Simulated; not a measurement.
**CH5GaO2S: one molecule under many settings**

How do the results and run time of CH5GaO2S respond when the settings are drawn wide?

Computed with an electronic-structure code, Gaussian basis. Level: the settings change from run to run.

### 1 The molecule

An earlier PBE0-D4 in a triple-zeta def2 set relaxation fixed the geometry.

SMILES `C[O][Ga]([OH])[SH]`, 10 atoms, charge 0, spin multiplicity 1.

Atoms are counted from 1 here; the program's logs count them from 0.

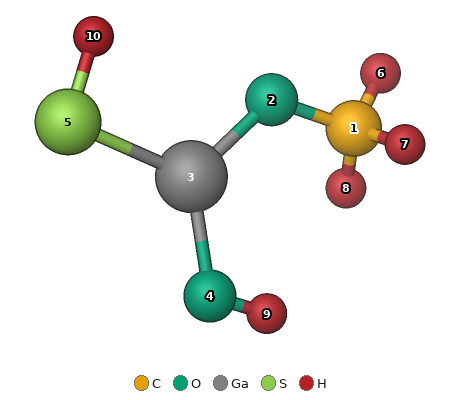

The structure; carbon amber, oxygen teal, gallium grey, sulfur green, hydrogen red; atoms are numbered from 1 in the order of the file.

### 2 HSE06/aug-pcseg-2

This run has a point charge of -1.00 e beside it, D3(BJ) with three-body dispersion.

File in.yaml:

```yaml
crystal:
  periodic: [false, false, false]
  atoms:
    - {symbol: C, position_ang: [-0.634997, -1.483254, -0.336066]}
    - {symbol: O, position_ang: [0.051929, -0.356178, -0.818704]}
    - {symbol: Ga, position_ang: [0.453542, 1.042553, 0.207961]}
    - {symbol: O, position_ang: [-0.032212, 1.107779, 1.918768]}
    - {symbol: S, position_ang: [1.547678, 2.702693, -0.673680]}
    - {symbol: H, position_ang: [-1.025645, -2.043946, -1.190190]}
    - {symbol: H, position_ang: [0.025212, -2.151774, 0.230575]}
    - {symbol: H, position_ang: [-1.489086, -1.224339, 0.304669]}
    - {symbol: H, position_ang: [-0.489855, 0.321402, 2.223907]}
    - {symbol: H, position_ang: [1.593443, 2.085075, -1.867240]}
basis:
  gaussian: {orbitals: aug-pcseg-2, point_charges: [{charge: -1.00, position_ang: [5.252, -0.762, 0.153]}]}
hamiltonian: {xc: {name: HSE06}, dispersion: d3bjatm}
output: {forces: true}
```

The run is started by

```console
$ dft run in.yaml --threads 4 --pin off --events-out ev --progress --plain --max-ram 10444MiB
```

The log of the run, shortened:

```text
Functional definition: HSE06
  name "HSE06"
  cite "Heyd, Scuseria & Ernzerhof, J. Chem. Phys. 118, 8207 (2003) doi:10.1063/1.1564060"
  cite "Krukau, Vydrov, Izmaylov & Scuseria, J. Chem. Phys. 125, 224106 (2006) doi:10.1063/1.2404663"
  cite "Heyd & Scuseria, J. Chem. Phys. 120, 7274 (2004) doi:10.1063/1.1668634"
  cite "Ernzerhof & Perdew, J. Chem. Phys. 109, 3313 (1998) doi:10.1063/1.476928"
  cite "Perdew, Burke & Ernzerhof, Phys. Rev. Lett. 77, 3865 (1996) doi:10.1103/PhysRevLett.77.3865"
  parent pbe
[...]
  # The whole range is PBE's own exchange, as in plane waves. The composition of these papers is wPBEh.
[...]
1706 factors; their error is unknown
195 factors; integrals over basis functions are off by at most 1.7e-6 eV
[...]
mean field -68415.38688946 eV, -2514.2190945728 hartree, gradient 5.2e-5 eV, S^2 0.000000; 0 other end points of the search recorded, 0 dependent functions left out
[...]
reference -68415.38696685 eV, -2514.2190974170 hartree; 37, 37 occupied and 325, 325 virtual orbitals, 1706 factors
Total energy: -68415.52704863 eV, -2514.2242453274 hartree
Atom 0 at    -0.634997    -1.483254    -0.336066 Å, force     0.141907     0.066180    -0.018878 eV/Å
Atom 1 at     0.051929    -0.356178    -0.818704 Å, force    -0.298948    -0.091868     0.014685 eV/Å
Atom 2 at     0.453542     1.042553     0.207961 Å, force     0.515619    -0.104412    -0.100815 eV/Å
Atom 3 at    -0.032212     1.107779     1.918768 Å, force    -0.274216    -0.050119     0.146146 eV/Å
Atom 4 at     1.547678     2.702693    -0.673680 Å, force    -0.157685     0.094614    -0.016164 eV/Å
Atom 5 at    -1.025645    -2.043946    -1.190190 Å, force     0.000661    -0.004405     0.004379 eV/Å
Atom 6 at     0.025212    -2.151774     0.230575 Å, force    -0.001709     0.042737    -0.034982 eV/Å
Atom 7 at    -1.489086    -1.224339     0.304669 Å, force    -0.022685     0.002988     0.009350 eV/Å
Atom 8 at    -0.489855     0.321402     2.223907 Å, force     0.115187     0.078564    -0.033816 eV/Å
Atom 9 at     1.593443     2.085075    -1.867240 Å, force     0.059569    -0.032150     0.022773 eV/Å
Dipole moment:     0.068145    -0.479983    -0.016331 e Å
```

It took 16 s on 4 threads of Arm Neoverse V1, shared host; peak memory 1.8 GiB.

Largest force 0.536 eV/Å, dipole 2.33 D.

### 3 revPBE0/ANO-RCC-VTZP

Set apart from the defaults: unrestricted orbitals, a point charge of 0.50 e beside it, D3(BJ) dispersion, high accuracy.

Edit in.yaml of step 2 so:

```diff
@@ -14,4 +14,5 @@
 basis:
-  gaussian: {orbitals: aug-pcseg-2, point_charges: [{charge: -1.00, position_ang: [5.252, -0.762, 0.153]}]}
-hamiltonian: {xc: {name: HSE06}, dispersion: d3bjatm}
-output: {forces: true}
+  gaussian: {orbitals: ANO-RCC-VTZP, point_charges: [{charge: 0.50, position_ang: [4.470, -0.255, -0.751]}]}
+magnetization: {spin_polarized: true, initial_magnetization: 0}
+hamiltonian: {xc: {name: revPBE0}, dispersion: d3bj}
+accuracy: high
```

Same command.

The log of the run, shortened:

```text
Functional definition: revPBE0
  name "revPBE0"
  cite "Zhang & Yang, Phys. Rev. Lett. 80, 890 (1998) doi:10.1103/PhysRevLett.80.890"
  cite "Adamo & Barone, J. Chem. Phys. 110, 6158 (1999) doi:10.1063/1.478522"
  cite "Perdew, Burke & Ernzerhof, Phys. Rev. Lett. 77, 3865 (1996) doi:10.1103/PhysRevLett.77.3865"
[...]
4553 factors; integrals over basis functions are off by at most 4.2e-9 eV
[...]
mean field -68974.05537837 eV, -2534.7497828611 hartree, gradient 3.7e-8 eV, S^2 0.000000; 0 other end points of the search recorded, 0 dependent functions left out
reference -68974.05538623 eV, -2534.7497831500 hartree; 37, 37 occupied and 200, 200 virtual orbitals, 4553 factors
Total energy: -68974.45332527 eV, -2534.7644071399 hartree
Relativity: scalar
```

Wall time 1.9 min (4 threads of Arm Neoverse V1, shared host); peak memory 2.5 GiB.

⟨S²⟩ 0.000.

### 4 B2PLYP/cc-pVTZ

Set apart from the defaults: the search for lower states set to full.

Edit in.yaml of step 3 so:

```diff
@@ -14,5 +14,5 @@
 basis:
-  gaussian: {orbitals: ANO-RCC-VTZP, point_charges: [{charge: 0.50, position_ang: [4.470, -0.255, -0.751]}]}
-magnetization: {spin_polarized: true, initial_magnetization: 0}
-hamiltonian: {xc: {name: revPBE0}, dispersion: d3bj}
-accuracy: high
+  gaussian: {orbitals: cc-pVTZ}
+hamiltonian: {xc: {name: B2PLYP}}
+scf: {lower_state_search: full}
+output: {forces: true}
```

Same command.

The log of the run, shortened:

```text
Functional definition: B2PLYP
  name "B2PLYP"
  cite "Grimme, J. Chem. Phys. 124, 034108 (2006) doi:10.1063/1.2148954"
  cite "Becke, Phys. Rev. A 38, 3098 (1988) doi:10.1103/PhysRevA.38.3098"
  cite "Lee, Yang & Parr, Phys. Rev. B 37, 785 (1988) doi:10.1103/PhysRevB.37.785"
[...]
1404 factors; integrals over basis functions are off by at most 8.7e-4 eV
[...]
mean field -68405.47295972 eV, -2513.8547643750 hartree, gradient 5.3e-6 eV, S^2 0.000000; 0 other end points of the search recorded, 0 dependent functions left out
17 core orbitals not correlated: weight in the atoms' cores, before any rotation towards them, 1.000 or more for the frozen orbitals, at most 0.000 for the correlated occupied ones
reference -68405.47313539 eV, -2513.8547708304 hartree; 20, 20 occupied and 200, 200 virtual orbitals, 1404 factors
second order -33.00217879 eV of doubles, -0.00000000 eV of singles
[...]
Atom 0 at    -0.634997    -1.483254    -0.336066 Å, force    -0.260079    -0.442415     0.122505 eV/Å
Atom 1 at     0.051929    -0.356178    -0.818704 Å, force     0.144763     0.200188    -0.172283 eV/Å
Atom 2 at     0.453542     1.042553     0.207961 Å, force    -0.003349    -0.020572    -0.009412 eV/Å
Atom 3 at    -0.032212     1.107779     1.918768 Å, force    -0.016084     0.043949     0.121311 eV/Å
Atom 4 at     1.547678     2.702693    -0.673680 Å, force     0.081367     0.110527    -0.088682 eV/Å
Atom 5 at    -1.025645    -2.043946    -1.190190 Å, force     0.046598     0.059794     0.104889 eV/Å
Atom 6 at     0.025212    -2.151774     0.230575 Å, force    -0.079681     0.075888    -0.062795 eV/Å
Atom 7 at    -1.489086    -1.224339     0.304669 Å, force     0.102413    -0.028619    -0.066616 eV/Å
Atom 8 at    -0.489855     0.321402     2.223907 Å, force    -0.023291    -0.026208     0.031151 eV/Å
Atom 9 at     1.593443     2.085075    -1.867240 Å, force     0.007343     0.027468     0.019931 eV/Å
Dipole moment:    -0.190889    -0.419049    -0.012207 e Å
```

Wall time 18 s (4 threads of Arm Neoverse V1, shared host); peak memory 0.78 GiB.

Largest force 0.528 eV/Å, dipole 2.21 D.

### 5 wB97X-V/cc-pVDZ

Options: coordinates scaled by 0.92, high accuracy, the search for lower states set to off.

File in.yaml:

```yaml
crystal:
  periodic: [false, false, false]
  atoms:
    - {symbol: C, position_ang: [-0.584197, -1.364594, -0.309181]}
    - {symbol: O, position_ang: [0.047775, -0.327684, -0.753208]}
    - {symbol: Ga, position_ang: [0.417259, 0.959149, 0.191324]}
    - {symbol: O, position_ang: [-0.029635, 1.019157, 1.765266]}
    - {symbol: S, position_ang: [1.423864, 2.486478, -0.619785]}
    - {symbol: H, position_ang: [-0.943593, -1.880431, -1.094975]}
    - {symbol: H, position_ang: [0.023195, -1.979632, 0.212129]}
    - {symbol: H, position_ang: [-1.369959, -1.126392, 0.280295]}
    - {symbol: H, position_ang: [-0.450667, 0.295690, 2.045994]}
    - {symbol: H, position_ang: [1.465968, 1.918269, -1.717861]}
basis:
  gaussian: {orbitals: cc-pVDZ}
hamiltonian: {xc: {name: wB97X-V}}
accuracy: high
scf: {lower_state_search: off}
output: {forces: true}
```

Launched as before.

The log of the run, shortened:

```text
Functional definition: wB97X-V
  name "wB97X-V"
  cite "Mardirossian & Head-Gordon, Phys. Chem. Chem. Phys. 16, 9904 (2014) doi:10.1039/C3CP54374A"
  cite "Becke, J. Chem. Phys. 107, 8554 (1997) doi:10.1063/1.475007"
  cite "Vydrov & Van Voorhis, J. Chem. Phys. 133, 244103 (2010) doi:10.1063/1.3521275"
[...]
      + integral(e_c_pw_opposite_spin*poly(b97_u_opposite, cos0, cos1)) + vv10(b, c)
[...]
2620 factors; integrals over basis functions are off by at most 4.7e-9 eV
432 factors; integrals over basis functions are off by at most 1.9e-9 eV
[...]
mean field -68416.70776947 eV, -2514.2676360179 hartree, gradient 8.0e-8 eV, S^2 0.000000; 0 other end points of the search recorded, 0 dependent functions left out
[...]
reference -68416.70776928 eV, -2514.2676360109 hartree; 37, 37 occupied and 75, 75 virtual orbitals, 2620 factors
Total energy: -68416.70776928 eV, -2514.2676360109 hartree
[...]
Atom 1 at     0.047775    -0.327684    -0.753208 Å, force     1.905935     0.901010    -5.177188 eV/Å
Atom 2 at     0.417259     0.959149     0.191324 Å, force     1.206263     1.884468    -0.777119 eV/Å
Atom 3 at    -0.029635     1.019157     1.765266 Å, force     0.981678     4.465490     3.636940 eV/Å
Atom 4 at     1.423864     2.486478    -0.619785 Å, force     1.964833     5.084491     1.962885 eV/Å
Atom 5 at    -0.943593    -1.880431    -1.094975 Å, force    -1.761277    -2.591104    -3.238359 eV/Å
Atom 6 at     0.023195    -1.979632     0.212129 Å, force     2.471119    -2.882356     2.308013 eV/Å
Atom 7 at    -1.369959    -1.126392     0.280295 Å, force    -3.480792     0.826727     2.601671 eV/Å
Atom 8 at    -0.450667     0.295690     2.045994 Å, force    -2.822759    -4.561756     2.296907 eV/Å
Atom 9 at     1.465968     1.918269    -1.717861 Å, force     0.245363    -1.804809    -3.866172 eV/Å
Dipole moment:    -0.207139    -0.454381    -0.013180 e Å
Checks for a lower state left out: stability, starts, cluster_reference, orbital_swaps, neighbouring_geometries, increment
```

It took 24 s on 4 threads of Arm Neoverse V1, shared host; peak memory 0.58 GiB.

Largest force 5.842 eV/Å, dipole 2.40 D.

### 6 B2PLYP/def2-SVPD

Options: density fitting with def2-universal-jkfit.

File in.yaml:

```yaml
crystal:
  periodic: [false, false, false]
  atoms:
    - {symbol: C, position_ang: [-0.634997, -1.483254, -0.336066]}
    - {symbol: O, position_ang: [0.051929, -0.356178, -0.818704]}
    - {symbol: Ga, position_ang: [0.453542, 1.042553, 0.207961]}
    - {symbol: O, position_ang: [-0.032212, 1.107779, 1.918768]}
    - {symbol: S, position_ang: [1.547678, 2.702693, -0.673680]}
    - {symbol: H, position_ang: [-1.025645, -2.043946, -1.190190]}
    - {symbol: H, position_ang: [0.025212, -2.151774, 0.230575]}
    - {symbol: H, position_ang: [-1.489086, -1.224339, 0.304669]}
    - {symbol: H, position_ang: [-0.489855, 0.321402, 2.223907]}
    - {symbol: H, position_ang: [1.593443, 2.085075, -1.867240]}
basis:
  gaussian: {orbitals: def2-SVPD, fitting: {mean_field: def2-universal-jkfit}}
hamiltonian: {xc: {name: B2PLYP}}
```

Launched as before.

The log of the run, shortened:

```text
Functional definition: B2PLYP
  name "B2PLYP"
  cite "Grimme, J. Chem. Phys. 124, 034108 (2006) doi:10.1063/1.2148954"
  cite "Becke, Phys. Rev. A 38, 3098 (1988) doi:10.1103/PhysRevA.38.3098"
  cite "Lee, Yang & Parr, Phys. Rev. B 37, 785 (1988) doi:10.1103/PhysRevB.37.785"
[...]
713 factors; integrals over basis functions are off by at most 3.4e-1 eV
[...]
mean field -68388.37288906 eV, -2513.2263483690 hartree, gradient 1.8e-6 eV, S^2 0.000000; 0 other end points of the search recorded, 0 dependent functions left out
17 core orbitals not correlated: weight in the atoms' cores, before any rotation towards them, 1.000 or more for the frozen orbitals, at most 0.000 for the correlated occupied ones
reference -68388.37307358 eV, -2513.2263551498 hartree; 20, 20 occupied and 134, 134 virtual orbitals, 713 factors
second order -30.26512671 eV of doubles, -0.00000000 eV of singles
Total energy: -68396.54465779 eV, -2513.5266553307 hartree
```

Wall time 4.1 s (4 threads of Arm Neoverse V1, shared host); peak memory 0.34 GiB.

[end of part 1 of 2]
